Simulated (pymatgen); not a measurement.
# Li₄B₂O₅: X-ray and neutron lines compared

Li₄B₂O₅, monoclinic, space group C2/c (No. 15), with a = 9.660 Å, b = 7.178 Å, c = 6.057 Å and β = 108.8° (computed by DFT). Both patterns were computed from this one structure by kinematic theory, for X-rays of 0.6944 Å and neutrons of 2.52 Å (nuclear scattering alone). The axis d doesn’t depend on the wavelength, so lines of the same planes stand at the same place.

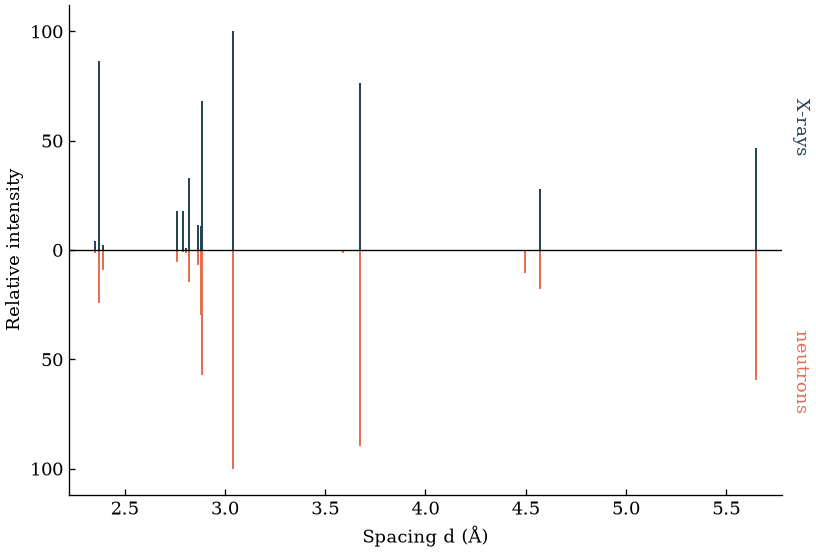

(021), at d = 3.042 Å, is the strongest line with both in the range shown. (112) goes from 87 % with X-rays to 24 % with neutrons. X-rays scatter from electrons, so O with 8 of them outweighs Li with 3, and the atoms' scattering falls off towards small d. Neutrons scatter from nuclei, without such a fall-off, and with scattering lengths that have nothing to do with the number of electrons: 5.8 fm for O, 5.3 fm for B and −1.9 fm for Li. The negative sign of Li means a phase opposite to that of the other nuclei. The X-ray pattern was computed with the atoms at rest, the neutron pattern with B factors of 2.0 to 2.5 Å². Both patterns are scaled to their strongest line in the range shown; lines under about 0.5 % are missing. Whether Li₄B₂O₅ takes this structure at room conditions isn't tested here.

Run times and hardware (pymatgen, Li4B2O5), all on 1 thread of Arm Neoverse N1, shared host:

| run | wall time |
| --- | --- |
| X-ray powder pattern | 2.5 s |
| neutron powder pattern | 3 s |
